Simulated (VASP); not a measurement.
# Spin-resolved density of states of MnCO₃

Rhodochrosite (MnCO₃) in the trigonal space group R3̄c, with a = 4.822 Å and c = 15.570 Å. Computed with rev-vdW-DF2+U in VASP (7 × 7 × 7 k-points). An effective U acts on Mn d (5 eV). Moments: Mn 4.7 μB, all in one direction; whether another order lies lower isn't shown here. The curves are smoothed (Gaussian, σ = 0.1 eV). Projections count the spheres around the atoms.

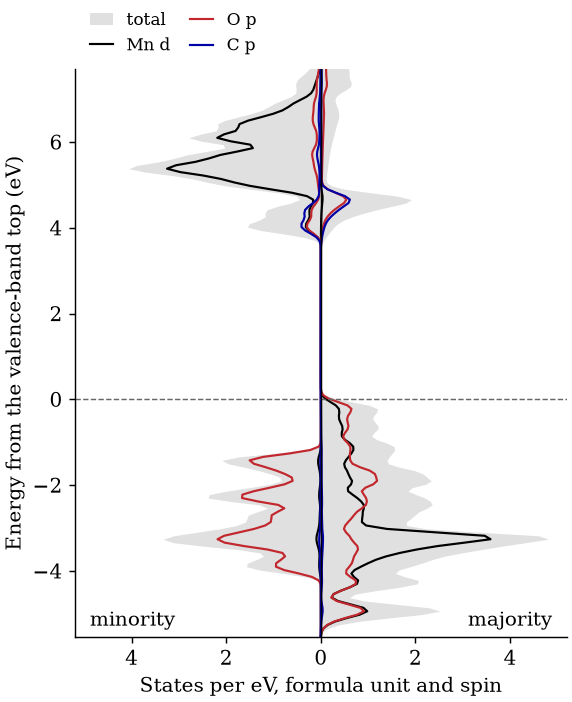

Filled majority states outnumber filled minority ones by 5.00 per formula unit: that is the net spin moment in μB. The gap is 3.6 eV wide, both spins counted. Averaged over filled and empty states, the Mn d states of the two spins are centred at −3.1 and 5.4 eV, an exchange splitting of 8.5 eV, to which U adds.

Measured cost: 2.3 min on 8 MPI ranks of Intel Xeon 6975P-C (Granite Rapids), shared host (VASP, SCF and DOS, rev-vdW-DF2+U, spin-polarised, MnCO3, 10 atoms, k-mesh 7×7×7, cutoff 520 eV).
